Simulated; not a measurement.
# Band-structure calculation, with input and output: SrTaRh

- system: SrTaRh (3 atoms in the cell)
- method: DFT PBE, scalar-relativistic, plane waves, PAW, no spin polarisation

The structure was made by a generator, so it may or may not be a known phase. Figures and captions count atoms from 1; the log counts them from 0 in places.

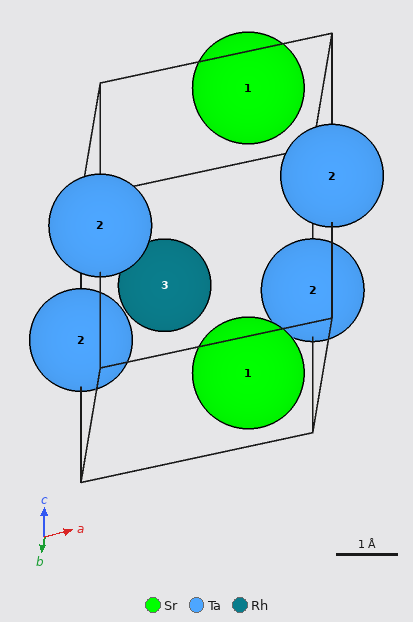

Fig. 1: The structure (spheres-only view of the cell of the calculation, seen at an oblique angle; atoms are numbered from 1 in the order of the input). An atom can appear more than once, as a periodic image.

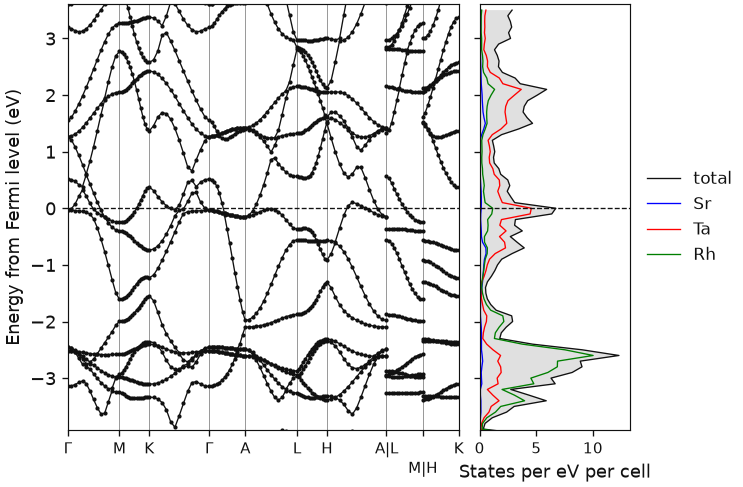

Fig. 2: Band structure along Γ–M–K–Γ–A–L–H–A|L–M|H–K and density of states (projected on Löwdin-orthogonalised atomic shells), with energies from the Fermi level. Bands cross the Fermi level: a metal at this level of theory.

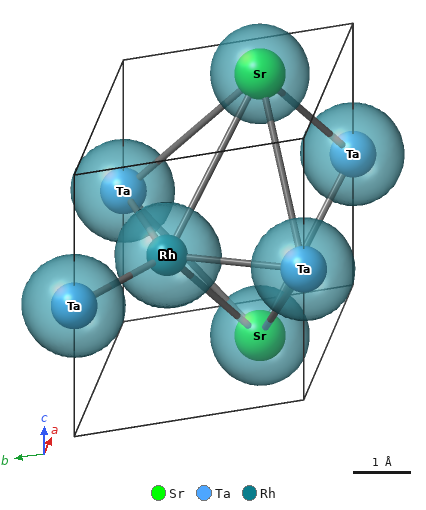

Fig. 3: Isosurface of the valence pseudo-density at 1 e/Å³ (cyan), seen at an oblique angle. Sticks mark near contacts. The outline is the cell set on symmetry axes. At this value the density breaks into separate islands; it holds about 65 % of the electrons treated as valence (semicore included). It is pinched off along the Ta–Rh (2.45 Å), Sr–Ta (3.60 Å) and Sr–Rh (3.60 Å) contacts. On the grid the lowest density along these lines, outside the cores, is 0.59 e/Å³ (Ta–Rh, 2.45 Å), 0.09 e/Å³ (Sr–Ta, 3.60 Å) and 0.09 e/Å³ (Sr–Rh, 3.60 Å). Core electrons are frozen (PAW), so the fields are smoothed inside the atomic spheres.

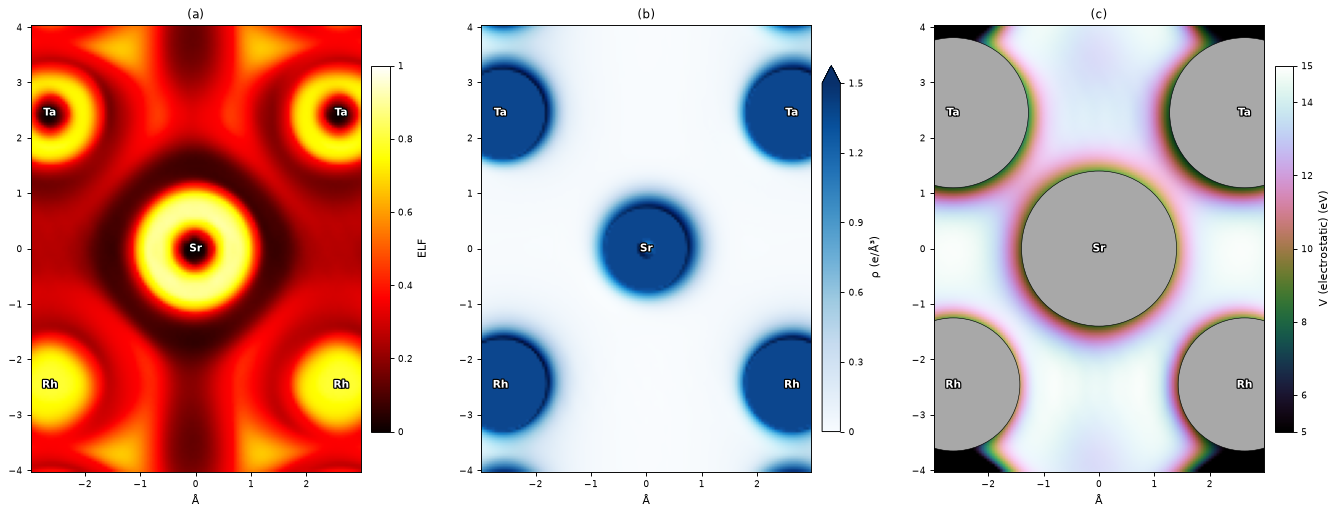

Fig. 4: (a) electron localisation function; (b) valence electron density; (c) electrostatic potential energy of an electron on the (110) plane of the conventional cell. Grey discs, where drawn, cover atomic cores. Sr–Ta (3.60 Å): ρ at the midpoint is about 0.09 e/Å³; the ELF is about 0.20 at the midpoint; no localised pair between them. Sr–Rh (3.60 Å): the density is about 0.1 e/Å³ at the midpoint; the ELF is about 0.25 at the midpoint; no shared electron pair. Away from the nuclei the density in this plane falls to 0.03 e/Å³ at its lowest. The strong features right at Sr, Ta and Rh lie inside the PAW spheres (semicore, d or f shells) and say nothing about bonding. Outside the cores the potential energy rises away from the atoms and is highest about 2.4 Å from the nearest atoms; outside the discs it spans about 9 eV, and its zero is arbitrary.

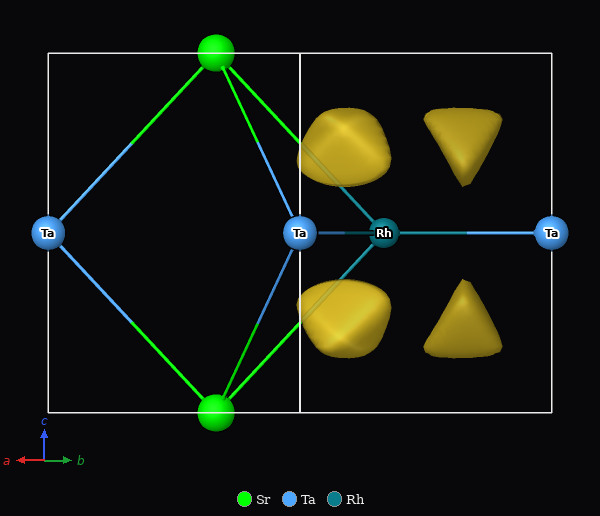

Fig. 5: Isosurface of the electron localisation function at 0.45 (yellow), seen along [110]. Core shells and regions of very low density are left out. Sticks mark near contacts. The outline is the cell set on symmetry axes. Profiles from the grid: Ta–Rh (2.45 Å): the ELF is about 0.35 at the midpoint; no localised pair between them. Sr–Ta (3.60 Å): the ELF is about 0.20 at the midpoint (no shared electron pair).

The input and output of the run follow.

Input:
```yaml
crystal:
  lattice:
    - [4.2486321868, 0.0, 0.0]
    - [-2.1243160934, 3.6794234051, 0.0]
    - [0.0, 0.0, 5.2610215646]
  atoms:
    - { symbol: Sr, position: [0.6666666667, 0.3333333333, 0.0] }
    - { symbol: Ta, position: [0.0, 0.0, 0.5] }
    - { symbol: Rh, position: [0.3333333333, 0.6666666667, 0.5] }
basis:
  ecutwfc: 420
kpoints:
  mp_grid: { grid: [12, 12, 10] }
  band_path:
    path:
      - [[0.0, 0.0, 0.0], [0.5, 0.0, 0.0], [0.33333333, 0.33333333, 0.0], [0.0, 0.0, 0.0], [0.0, 0.0, 0.5], [0.5, 0.0, 0.5], [0.33333333, 0.33333333, 0.5], [0.0, 0.0, 0.5]]
      - [[0.5, 0.0, 0.5], [0.5, 0.0, 0.0]]
      - [[0.33333333, 0.33333333, 0.5], [0.33333333, 0.33333333, 0.0]]
    npoints: 14
hamiltonian:
  xc: pbe
scf:
  occupations: { method: gaussian, width: 0.1 }
  n_extra_bands: 7
output:
  forces: true
  stress: true
  eigenvalues: true
  populations: true
  dos: { projected: true, de: 0.02, nscf_kmesh: { grid: [15, 15, 12] } }
  bader: true
  write_density: true
  write_potential: true
  elf: true
  volumetric_format: npy
```

Command:
```bash
dft run input.yaml --threads 1 --pin off --max-ram 2560MiB --backend cpu --events-out ev --progress --plain --runs-dir out
```

Log:
```
scf.n_extra_bands = 7 over 20 filled bands (N_el = 40.0): the run solves 27 bands
Engine: dft, x86_64-unknown-linux-gnu
Pseudopotentials: kind: paw
Pseudopotential: Sr, paw, valence charge 10, recommended cutoff 420 eV (normal), Sr.paw
Pseudopotential: Ta, paw, valence charge 13, recommended cutoff 420 eV (normal), Ta.paw
Pseudopotential: Rh, paw, valence charge 17, recommended cutoff 420 eV (normal), Rh.paw
Functional definition: PBE
  parameter kappa = 0.804
  parameter beta = 0.06672455060314922
  exchange = pbe_x(kappa = kappa, mu = beta*pi^2/3)
  correlation = pbe_c(beta = beta)
Crystal: 3 atoms, lattice volume = 82.243 Å³
Basis set: ecut = 420 eV, 1595 PW (Γ), exchange–correlation on 60×60×72 points (8 copies of the dense FFT grid, shifted against one another)
Bands: 27, of which v1, the nominal top of the filled ones, is band 20 counted from 1 (19 counted from 0)
Symmetry: 12 space group operations
Space group: P-6m2 (ITA 187), of the structure as read, at distance tolerance 4.3e-5 Å
k-points: 114 of 1440 (time reversal used)
Non-local potential: Sr, projectors of the file, l = 0: 3, l = 1: 2, l = 2: 2
Non-local potential: Ta, projectors of the file, l = 0: 3, l = 1: 2, l = 2: 2, l = 3: 1
Non-local potential: Rh, projectors of the file, l = 0: 3, l = 1: 2, l = 2: 2, l = 3: 1
PAW form: soft (Blöchl's): semilocal exchange-correlation on the pseudo side does not see the compensation charge
PAW one-centre angular grid: Sr, 110 points (default); XC on 64 Gauss nodes
PAW one-centre angular grid: Ta, 590 points (default); XC on 64 Gauss nodes
PAW one-centre angular grid: Rh, 590 points (default); XC on 64 Gauss nodes
Initial density: superposition of atomic densities (neutral atoms: chi_scale 0, normalization atom), corrected by the library's trained network
Initial wavefunctions: pseudopotential atomic-orbital guess
Functional: x = pbe(κ = 0.804, μ = 0.2195149727645171), c = pbe(β = 0.06672455060314922)
SCF iter   1: F=—  HF=-19878.673005 eV  |F-HF|=—  |Δ(HF+E_count)|=         —  Δρ=9.22e-3  dr2=1.02e-1  ethr=1.77e-3  ⟨swp⟩=6.6  Hψ=15223  notcnv=0
preconditioner: auto → Kerker (q_TF=auto, 2.419 Å⁻¹)  [metal: Δε(μ)=0.012 eV  Ē_g=8.890 eV  σ=0.100 eV  W_gap=0.07  n_scr=22 (ndim 8)  ℏωp=19.2 eV  f_vac=0.000  D(μ)=5.90/eV (n_scr^D=60)]
SCF iter   2: F=—  HF=-19878.665143 eV  |F-HF|=—  |Δ(HF+E_count)|=   7.86e-3  Δρ=4.51e-3  dr2=2.33e-2  ethr=2.54e-4  ⟨swp⟩=1.1  Hψ=3999  notcnv=0
SCF iter   3: F=—  HF=-19878.662172 eV  |F-HF|=—  |Δ(HF+E_count)|=   2.97e-3  Δρ=1.25e-3  dr2=2.58e-3  ethr=5.82e-5  ⟨swp⟩=1.6  Hψ=2928  notcnv=0
SCF iter   4: F=—  HF=-19878.661936 eV  |F-HF|=—  |Δ(HF+E_count)|=   2.36e-4  Δρ=3.94e-4  dr2=2.65e-4  ethr=6.44e-6  ⟨swp⟩=1.2  Hψ=2890  notcnv=0
SCF iter   5: F=—  HF=-19878.661921 eV  |F-HF|=—  |Δ(HF+E_count)|=   1.48e-5  Δρ=1.50e-4  dr2=2.63e-5  ethr=6.63e-7  ⟨swp⟩=1.4  Hψ=3174  notcnv=0
SCF iter   6: F=—  HF=-19878.661927 eV  |F-HF|=—  |Δ(HF+E_count)|=   5.92e-6  Δρ=3.28e-5  dr2=1.05e-6  ethr=6.57e-8  ⟨swp⟩=2.0  Hψ=3722  notcnv=0
SCF iter   7: F=-19878.661927 eV  HF=-19878.661927 eV  |F-HF|=1.54e-8  |Δ(HF+E_count)|=   5.82e-7  Δρ=7.97e-6  dr2=5.65e-8  ethr=2.50e-10  ⟨swp⟩=12.9  Hψ=24045  notcnv=0
SCF 1 converged in 7 iterations: F = -19878.661927 eV  dr2 = 5.65e-8
  greatest PAW one-centre occupation: 1.000 electrons in one spin orbital (limit 2), on the Rh atom at site 2 (counted from 0), in its partial waves of l = 0
NSCF: frozen V_eff on 129 k-points
NSCF: frozen V_eff on 189 k-points
SCF converged after 7 iterations
Free energy (F): -19878.661927 eV
Harris-Foulkes:  -19878.661927 eV  (|F-HF|=1.54e-8)
Internal energy: -19878.629694 eV  (E = F + TS)
E sigma→0 (E₀):  -19878.645811 eV
Entropy (-TS):   -0.032234 eV (-10.745 meV/atom)
Fermi energy:    10.617535 eV
--- Per-component energies (eV) ---
  E_band       = -563.204723
  E_kinetic    = 1179.803343
  E_local      = -4578.626494  (includes V_loc(G=0)·N_el)
  E_nonlocal   = 573.363360
  E_hartree    = 1663.745318
  E_xc         = -610.589224
  E_vxc        = -640.466076  (∫ρ·V_xc dr)
  E_paw        = -14678.225696  (= ΣΔE_a)
  E_vpaw       = -424.764302  (= ΣTr[D̂ρ^β])
  E_aug_tail   = 0.001014  (compensation charges beyond the density's cutoff)
  E_ewald      = -3428.101316
  E_smearing   = -0.032234  (= −TS)
  E_closure    = 0.000000  (closes the sum)
  Σ components = -19878.661927   (vs F -19878.661927, Δ=0.00e0)
--- Forces (eV/Å), atoms counted from 1 ---
  atom   1  Sr     0.00000000    -0.00000000     0.00000000
  atom   2  Ta     0.00000000     0.00000000     0.00000000
  atom   3  Rh    -0.00000000    -0.00000000     0.00000000
  max |Σ_I F_I| component: 1.11e-16 eV/Å
--- Stress (GPa, compression-positive) ---
       -0.007184       0.000000       0.000000
        0.000000      -0.007184       0.000000
        0.000000       0.000000      -0.001874
  P = ⅓ Tr σ = -0.0054 GPa (-0.054 kbar)
--- Band table (eV; the first three rows and the last of 114) ---
  k-point 0: bands = ["-67.8193", "-57.4956", "-35.8669", "-35.8669", "-35.5165", "-24.1832", "-24.0252", "-23.9864", "-23.9864", "-6.2050", "-6.1539", "-6.1539", "5.0611", "7.4703", "8.1039", "8.1039", "8.1681", "8.1681", "10.5804", "10.5804", "11.1348", "11.8844", "11.8844", "12.1684", "13.8108", "14.2196", "14.2196"]
  k-point 1: bands = ["-67.8193", "-57.4956", "-35.8669", "-35.8669", "-35.5166", "-24.1853", "-24.0231", "-23.9864", "-23.9864", "-6.2082", "-6.1539", "-6.1539", "5.1113", "7.5039", "8.0935", "8.0935", "8.1659", "8.1659", "10.5653", "10.5653", "11.0273", "11.9068", "11.9068", "11.9934", "13.9383", "14.2899", "14.2899"]
  k-point 2: bands = ["-67.8193", "-57.4956", "-35.8669", "-35.8669", "-35.5166", "-24.1905", "-24.0177", "-23.9864", "-23.9864", "-6.2168", "-6.1540", "-6.1540", "5.2486", "7.6093", "8.0690", "8.0690", "8.1579", "8.1579", "10.5311", "10.5311", "10.5822", "11.8411", "11.9567", "11.9567", "14.1252", "14.4963", "14.4963"]
  k-point 113: bands = ["-67.8187", "-57.4994", "-35.8746", "-35.8434", "-35.5156", "-24.1709", "-24.0280", "-24.0214", "-23.9641", "-6.2759", "-6.2745", "-6.1924", "6.2418", "7.2367", "7.3028", "8.2693", "8.3075", "9.3147", "9.6978", "10.0488", "12.1273", "12.1388", "12.2280", "12.6646", "12.7414", "13.6193", "15.3410"]
--- Löwdin populations: 3 sites ---
  site symbol       q [e]
     0     Sr      8.8034
     1     Ta     13.1982
     2     Rh     17.4694
  spilling = 0.013225 (of n_electrons = 40.000000)
--- Bader charges: 3 sites ---
  site symbol  charge [e]  shift [e]
     0     Sr      1.2725     0.0000
     1     Ta      0.4290     0.0024
     2     Rh     -1.7015     0.0024
  estimated error of the sums over rays = 7.0e-4 e
```

File bader_charges.tsv:
```
# site	symbol	x_ang	y_ang	z_ang	partial_charge_e	electrons	volume_ang3	relative_density_drop	shared_charge_e	partial_wave_shift_e
# quadrature_error_electrons = 7.0e-4
0	Sr	2.1243	1.2265	0.0000	1.27248	36.72752	21.74	-	1.27248	0.00000
1	Ta	0.0000	0.0000	2.6305	0.42899	72.57101	27.45	-	0.42899	0.00238
2	Rh	0.0000	2.4529	2.6305	-1.70148	46.70148	33.05	-	-1.70148	0.00238
```

File populations.tsv:
```
# site	symbol	l	j	q
# orbitals = lowdin
# n_electrons = 40.000000
# spilling = 0.013225
0	Sr	0_4S	-	1.979746
0	Sr	0_5S	-	0.835052
0	Sr	1_4P	-	5.988613
1	Ta	0_5S	-	1.964240
1	Ta	0_6S	-	1.249733
1	Ta	1_5P	-	5.985698
1	Ta	2_5D	-	3.998505
2	Rh	0_4S	-	1.984964
2	Rh	0_5S	-	1.151096
2	Rh	1_4P	-	5.975626
2	Rh	2_4D	-	8.357724
```

Summary:

| quantity | value |
| --- | --- |
| outcome | converged |
| space group (tolerance 0.01 Å) | P-6m2 (187) |
| electrons treated | 40 |
| free energy | −19878.6619 eV |
| Fermi energy | 10.618 eV |
| gap on the k-point mesh | none (metallic) |
| pressure | −0.01 GPa |
| largest force (length of the vector) | under 0.001 eV/Å |
| hardware | 1 thread of AMD EPYC (Zen 5), 16 GiB of memory available, shared host |
| wall time | 46 s |
| peak memory | 0.63 GiB |

Remarks:

Spin–orbit coupling is left out, which matters for Ta.
